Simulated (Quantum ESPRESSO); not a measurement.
## Angle-resolved view of the (100) face of hcp Be (16-atom slab)

Aim: the bands that angle-resolved photoemission would see on the (100) face of hcp Be (16-atom slab), and the vacuum level.

Calculated with Quantum ESPRESSO 7.5; DFT, PBEsol, plane waves, ultrasoft GBRV pseudopotentials, scalar-relativistic.

## 1. Set-up

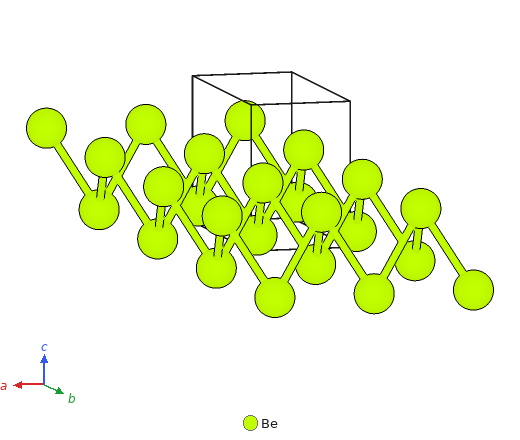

The cell as given, from a free direction (beryllium green). 3×4×1 cells are drawn.

## 2. The crystal that the slab is cut from

The crystal itself, as given and without relaxation, is the reference for what the surface changes.

scf.in reads:

```
&control
  calculation = 'scf'
  prefix = 'pes'
  outdir = './tmp'
  pseudo_dir = './pp'
  tprnfor = .true.
  tstress = .true.
/
&system
  ibrav = 0
  nat = 2
  ntyp = 1
  ecutwfc = 40.0
  ecutrho = 200.0
  occupations = 'smearing'
  nbnd = 8
  smearing = 'fd'
  degauss = 0.00367
/
&electrons
  conv_thr = 1.2e-08
  mixing_beta = 0.5
  electron_maxstep = 120
/
ATOMIC_SPECIES
Be 9.0122 be_pbesol_v1.4.uspp.F.UPF
CELL_PARAMETERS angstrom
 2.285300000 0.000000000 0.000000000
 -1.142650000 1.979127855 0.000000000
 0.000000000 0.000000000 3.584200000
ATOMIC_POSITIONS crystal
Be 0.666666667 0.333333333 0.750000000
Be 0.333333333 0.666666667 0.250000000
K_POINTS automatic
12 12 6 0 0 0
```

Command:

```sh
$ OMP_NUM_THREADS=1 mpirun -n 4 pw.x -nk 4 -in scf.in > scf.out
```

The log of the run:

```text
Program PWSCF v.7.5 starts

     This program is part of the open-source Quantum ESPRESSO suite
     for quantum simulation of materials; please cite
         "P. Giannozzi et al., J. Phys.:Condens. Matter 21 395502 (2009);
         "P. Giannozzi et al., J. Phys.:Condens. Matter 29 465901 (2017);
         "P. Giannozzi et al., J. Chem. Phys. 152 154105 (2020);
          URL
     in publications or presentations arising from this work. More details at

     Parallel version (MPI & OpenMP), running on       4 processor cores
     Number of MPI processes:                 4
     Threads/MPI process:                     1

     MPI processes distributed on     1 nodes
     23186 MiB available memory on the printing compute node when the environment starts

     Current dimensions of program PWSCF are:
     Max number of different atomic species (ntypx) = 10
     Max number of k-points (npk) =  40000
     Max angular momentum in pseudopotentials (lmaxx) =  4
     Message from routine setup:
     using ibrav=0 with symmetry is DISCOURAGED, use correct ibrav instead

     K-points division:     npool     =       4
     Subspace diagonalization in iterative solution of the eigenvalue problem:
     a serial algorithm will be used

     G-vector sticks info
     --------------------
     sticks:   dense  smooth     PW     G-vecs:    dense   smooth      PW
     Sum         253     199     73                 5203     3741     747

     Using Slab Decomposition

     bravais-lattice index     =            0
     lattice parameter (alat)  =       4.3186  a.u.
     unit-cell volume          =     109.3971 (a.u.)^3
     number of atoms/cell      =            2
     number of atomic types    =            1
     number of electrons       =         8.00
     number of Kohn-Sham states=            8
     kinetic-energy cutoff     =      40.0000  Ry
     charge density cutoff     =     200.0000  Ry
     scf convergence threshold =      1.2E-08
     mixing beta               =       0.5000
     number of iterations used =            8  plain     mixing
     Exchange-correlation= SLA  PW   PSX  PSC
                           (   1   4  10   8   0   0   0)

     celldm(1)=   4.318591  celldm(2)=   0.000000  celldm(3)=   0.000000
     celldm(4)=   0.000000  celldm(5)=   0.000000  celldm(6)=   0.000000

     crystal axes: (cart. coord. in units of alat)
               a(1) = (   1.000000   0.000000   0.000000 )
               a(2) = (  -0.500000   0.866025   0.000000 )
               a(3) = (   0.000000   0.000000   1.568372 )

     reciprocal axes: (cart. coord. in units 2 pi/alat)
               b(1) = (  1.000000  0.577350 -0.000000 )
               b(2) = (  0.000000  1.154701  0.000000 )
               b(3) = (  0.000000 -0.000000  0.637604 )

     PseudoPot. # 1 for Be read from file:
     ./pp/be_pbesol_v1.4.uspp.F.UPF
     Pseudo is Ultrasoft, Zval =  4.0
     Generated by new atomic code, or converted to UPF format
     Using radial grid of  769 points,  6 beta functions with:
                l(1) =   0
                l(2) =   0
                l(3) =   0
                l(4) =   1
                l(5) =   1
                l(6) =   2
     Q(r) pseudized with 10 coefficients,  rinner =    1.000   1.000   1.000
                                                       1.000   1.000

     atomic species   valence    mass     pseudopotential
     Be                4.00     9.01220     Be( 1.00)

     24 Sym. Ops., with inversion, found (12 have fractional translation)

   Cartesian axes

     site n.     atom                  positions (alat units)
         1        Be     tau(   1) = (   0.5000000   0.2886751   1.1762788  )
         2        Be     tau(   2) = (  -0.0000000   0.5773503   0.3920929  )

     number of k points=    76  Fermi-Dirac smearing, width (Ry)=  0.0037
                       cart. coord. in units 2pi/alat
        k(    1) = (   0.0000000   0.0000000   0.0000000), wk =   0.0023148
        k(    2) = (   0.0000000   0.0000000   0.1062673), wk =   0.0046296
        k(    3) = (   0.0000000   0.0000000   0.2125346), wk =   0.0046296
        k(    4) = (   0.0000000   0.0000000  -0.3188020), wk =   0.0023148
        k(    5) = (   0.0000000   0.0962250   0.0000000), wk =   0.0138889
        k(    6) = (   0.0000000   0.0962250   0.1062673), wk =   0.0277778
        k(    7) = (   0.0000000   0.0962250   0.2125346), wk =   0.0277778
        k(    8) = (   0.0000000   0.0962250  -0.3188020), wk =   0.0138889
        k(    9) = (   0.0000000   0.1924501   0.0000000), wk =   0.0138889
        k(   10) = (   0.0000000   0.1924501   0.1062673), wk =   0.0277778
        k(   11) = (   0.0000000   0.1924501   0.2125346), wk =   0.0277778
        k(   12) = (   0.0000000   0.1924501  -0.3188020), wk =   0.0138889
        k(   13) = (   0.0000000   0.2886751   0.0000000), wk =   0.0138889
        k(   14) = (   0.0000000   0.2886751   0.1062673), wk =   0.0277778
        k(   15) = (   0.0000000   0.2886751   0.2125346), wk =   0.0277778
        k(   16) = (   0.0000000   0.2886751  -0.3188020), wk =   0.0138889
[...]
k(   69) = (   0.2500000   0.5292377   0.0000000), wk =   0.0277778
        k(   70) = (   0.2500000   0.5292377   0.1062673), wk =   0.0555556
        k(   71) = (   0.2500000   0.5292377   0.2125346), wk =   0.0555556
        k(   72) = (   0.2500000   0.5292377  -0.3188020), wk =   0.0277778
        k(   73) = (   0.3333333   0.5773503   0.0000000), wk =   0.0046296
        k(   74) = (   0.3333333   0.5773503   0.1062673), wk =   0.0092593
        k(   75) = (   0.3333333   0.5773503   0.2125346), wk =   0.0092593
        k(   76) = (   0.3333333   0.5773503  -0.3188020), wk =   0.0046296

     Dense  grid:     5203 G-vectors     FFT dimensions: (  20,  20,  32)

     Smooth grid:     3741 G-vectors     FFT dimensions: (  18,  18,  30)

     Estimated max dynamical RAM per process >       8.21 MB

     Estimated total dynamical RAM >      29.05 MB

     Initial potential from superposition of free atoms

     starting charge       7.9997, renormalised to       8.0000
     Starting wfcs are   10 randomized atomic wfcs

     total cpu time spent up to now is        0.2 secs

     per-process dynamical memory:     9.9 Mb

     Self-consistent Calculation

     iteration #  1     ecut=    40.00 Ry     beta= 0.50
     Davidson diagonalization with overlap
     ethr =  1.00E-02,  avg # of iterations =  2.3

     Threshold (ethr) on eigenvalues was too large:
     Diagonalizing with lowered threshold

     Davidson diagonalization with overlap
     ethr =  2.89E-05,  avg # of iterations =  3.4

     total cpu time spent up to now is        0.5 secs

     total energy              =     -56.19820134 Ry
     estimated scf accuracy    <       0.00233468 Ry

     iteration #  2     ecut=    40.00 Ry     beta= 0.50
     Davidson diagonalization with overlap
     ethr =  2.92E-05,  avg # of iterations =  1.0

     total cpu time spent up to now is        0.6 secs

     total energy              =     -56.19810910 Ry
     estimated scf accuracy    <       0.00049568 Ry

     iteration #  3     ecut=    40.00 Ry     beta= 0.50
     Davidson diagonalization with overlap
     ethr =  6.20E-06,  avg # of iterations =  1.2

     total cpu time spent up to now is        0.7 secs

     total energy              =     -56.19812182 Ry
     estimated scf accuracy    <       0.00000057 Ry

     iteration #  4     ecut=    40.00 Ry     beta= 0.50
     Davidson diagonalization with overlap
     ethr =  7.17E-09,  avg # of iterations =  3.3

     total cpu time spent up to now is        0.9 secs

     End of self-consistent calculation

          k = 0.0000 0.0000 0.0000 (   463 PWs)   bands (ev):

   -90.5543 -90.5266  -2.7321   4.1345   9.5774  24.0978  24.0978  26.9205

          k = 0.0000 0.0000 0.1063 (   475 PWs)   bands (ev):

   -90.5525 -90.5291  -2.4932   2.9466  11.3193  24.3125  24.3126  26.8362

          k = 0.0000 0.0000 0.2125 (   488 PWs)   bands (ev):

   -90.5479 -90.5347  -1.7767   1.0437  14.8566  23.5616  24.9123  24.9124

          k = 0.0000 0.0000-0.3188 (   494 PWs)   bands (ev):

   -90.5415 -90.5415  -0.5871  -0.5871  19.0943  19.0943  25.7340  25.7340

          k = 0.0000 0.0962 0.0000 (   469 PWs)   bands (ev):

   -90.5528 -90.5268  -2.5356   4.3911   9.6364  22.5727  23.0301  26.9186

          k = 0.0000 0.0962 0.1063 (   473 PWs)   bands (ev):

   -90.5513 -90.5286  -2.2965   3.1734  11.4043  22.8013  23.2759  26.5228

          k = 0.0000 0.0962 0.2125 (   482 PWs)   bands (ev):

   -90.5467 -90.5337  -1.5789   1.2514  14.9451  23.0472  23.9844  24.0485

          k = 0.0000 0.0962-0.3188 (   486 PWs)   bands (ev):

   -90.5403 -90.5403  -0.3864  -0.3864  19.1368  19.1368  24.7176  24.7177

          k = 0.0000 0.1925 0.0000 (   467 PWs)   bands (ev):

   -90.5491 -90.5259  -1.9456   5.1590   9.7762  19.4335  21.2957  26.5876

          k = 0.0000 0.1925 0.1063 (   470 PWs)   bands (ev):

   -90.5476 -90.5275  -1.7059   3.8443  11.6210  19.6582  21.5679  25.3825

          k = 0.0000 0.1925 0.2125 (   470 PWs)   bands (ev):

   -90.5434 -90.5317  -0.9860   1.8682  15.1311  20.2119  22.3684  23.4330

          k = 0.0000 0.1925-0.3188 (   484 PWs)   bands (ev):

   -90.5379 -90.5379   0.2127   0.2127  18.9637  18.9637  22.3408  22.3409

          k = 0.0000 0.2887 0.0000 (   468 PWs)   bands (ev):

   -90.5442 -90.5246  -0.9621   6.4311   9.7798  16.3656  19.7528  24.0983

          k = 0.0000 0.2887 0.1063 (   465 PWs)   bands (ev):

   -90.5427 -90.5259  -0.7227   4.9165  11.7063  16.6476  20.0374  22.1147

          k = 0.0000 0.2887 0.2125 (   469 PWs)   bands (ev):

   -90.5392 -90.5295  -0.0033   2.8676  14.7301  17.4247  20.3717  20.8795

          k = 0.0000 0.2887-0.3188 (   460 PWs)   bands (ev):

   -90.5340 -90.5340   1.1974   1.1974  17.0102  17.0102  21.4246  21.4246

          k = 0.0000 0.3849 0.0000 (   466 PWs)   bands (ev):

[...]
k = 0.0000 0.3849 0.1063 (   467 PWs)   bands (ev):

[...]
k = 0.0000 0.3849 0.2125 (   467 PWs)   bands (ev):

[...]
k = 0.0000 0.3849-0.3188 (   462 PWs)   bands (ev):

[...]
k = 0.0000 0.4811 0.0000 (   464 PWs)   bands (ev):

[...]
k = 0.0000 0.4811-0.3188 (   466 PWs)   bands (ev):

[...]
k = 0.0000-0.5774 0.0000 (   460 PWs)   bands (ev):

[...]
k = 0.0000-0.5774 0.1063 (   460 PWs)   bands (ev):

[...]
k = 0.0000-0.5774 0.2125 (   464 PWs)   bands (ev):

[...]
k = 0.0000-0.5774-0.3188 (   468 PWs)   bands (ev):

[...]
k = 0.0833 0.1443-0.3188 (   484 PWs)   bands (ev):

[...]
k = 0.0833 0.2406-0.3188 (   472 PWs)   bands (ev):

[...]
k = 0.0833 0.3368-0.3188 (   466 PWs)   bands (ev):

[...]
k = 0.0833 0.4330-0.3188 (   462 PWs)   bands (ev):

[...]
k = 0.0833 0.5292-0.3188 (   464 PWs)   bands (ev):

[...]
k = 0.1667 0.2887-0.3188 (   464 PWs)   bands (ev):

[...]
k = 0.1667 0.3849-0.3188 (   466 PWs)   bands (ev):

[...]
k = 0.1667 0.4811-0.3188 (   466 PWs)   bands (ev):

[...]
k = 0.1667 0.5774-0.3188 (   468 PWs)   bands (ev):

[...]
k = 0.2500 0.4330 0.1063 (   471 PWs)   bands (ev):

[...]
k = 0.2500 0.4330 0.2125 (   468 PWs)   bands (ev):

[...]
k = 0.2500 0.4330-0.3188 (   470 PWs)   bands (ev):

[...]
k = 0.2500 0.5292 0.0000 (   470 PWs)   bands (ev):

   -90.5293 -90.5246   4.4995   7.2924   9.5822  13.0876  15.1871  16.4131

          k = 0.2500 0.5292 0.1063 (   466 PWs)   bands (ev):

   -90.5288 -90.5248   4.7181   7.2590   9.3683  12.7711  14.3122  16.6536

          k = 0.2500 0.5292 0.2125 (   463 PWs)   bands (ev):

   -90.5278 -90.5256   5.3287   6.9391   9.2667  11.2633  14.4779  16.0247

          k = 0.2500 0.5292-0.3188 (   466 PWs)   bands (ev):

   -90.5268 -90.5268   6.1745   6.1745   9.9162   9.9162  15.1739  15.1739

          k = 0.3333 0.5774 0.0000 (   462 PWs)   bands (ev):

   -90.5263 -90.5263   6.0081   7.4394   7.4394  15.0546  15.0546  15.1594

          k = 0.3333 0.5774 0.1063 (   462 PWs)   bands (ev):

   -90.5263 -90.5263   6.3222   7.4138   7.4138  13.4542  14.9146  14.9146

          k = 0.3333 0.5774 0.2125 (   465 PWs)   bands (ev):

   -90.5263 -90.5263   7.2613   7.3626   7.3626  10.9335  14.6725  14.6725

          k = 0.3333 0.5774-0.3188 (   456 PWs)   bands (ev):

   -90.5260 -90.5260   7.3370   7.3370   8.8120   8.8120  14.5662  14.5662

     the Fermi energy is     8.8855 ev

!    total energy              =     -56.19812228 Ry
     estimated scf accuracy    <          3.9E-09 Ry
     smearing contrib. (-TS)   =      -0.00010575 Ry
     internal energy E=F+TS    =     -56.19801653 Ry

     The total energy is F=E-TS. E is the sum of the following terms:
     one-electron contribution =     -31.15377683 Ry
     hartree contribution      =       9.22322602 Ry
     xc contribution           =      -9.92612533 Ry
     ewald contribution        =     -24.34134039 Ry

     convergence has been achieved in   4 iterations

     Forces acting on atoms (cartesian axes, Ry/au):

     atom    1 type  1   force =     0.00000000    0.00000000    0.00000000
     atom    2 type  1   force =     0.00000000   -0.00000000    0.00000000

     Total force =     0.000000     Total SCF correction =     0.000000

     Computing stress (Cartesian axis) and pressure

          total   stress  (Ry/bohr**3)                   (kbar)     P=      -41.53
  -0.00030782  -0.00000000  -0.00000000          -45.28       -0.00       -0.00
   0.00000000  -0.00030782  -0.00000000            0.00      -45.28       -0.00
  -0.00000000  -0.00000000  -0.00023136           -0.00       -0.00      -34.03

     XML data file, charge density, pseudopotentials, collected wavefunctions

     Called by init_run:

     Called by electrons:

     Called by c_bands:

     Called by *egterg:

     Called by h_psi:
                                        0.00s GPU  (     342 calls)

     General routines

     Parallel routines

=------------------------------------------------------------------------------=
   JOB DONE.
=------------------------------------------------------------------------------=
```

Elapsed: 1.7 s, on 4 MPI ranks of Arm Neoverse V1, shared host; 5.6 s of CPU time.

This step gave:

```
free energy  : -764.6144 eV
Fermi energy : 8.886 eV
pressure     : -4.153 GPa
```

At this lattice the functional leaves a pressure of -4.2 GPa, which narrows the bands against the functional's own equilibrium.

The run ends at a pressure of -4.15 GPa.

[end of part 1 of 5]

[Logs are printed without paths, hosts, clocks, repeated set-up lines and the standing remarks that a program may print on its own settings, such as how far it seeks lower states.]

[Hosts, paths, dates, database ids (printed as entryN), source tags and the programs' standing remarks are cut or masked in the printed files.]

[Maps of the electrostatic potential energy from the unnamed code leave out the sawtooth potential of an applied field or a dipole correction, so their vacuum need not be flat; work functions include it.]
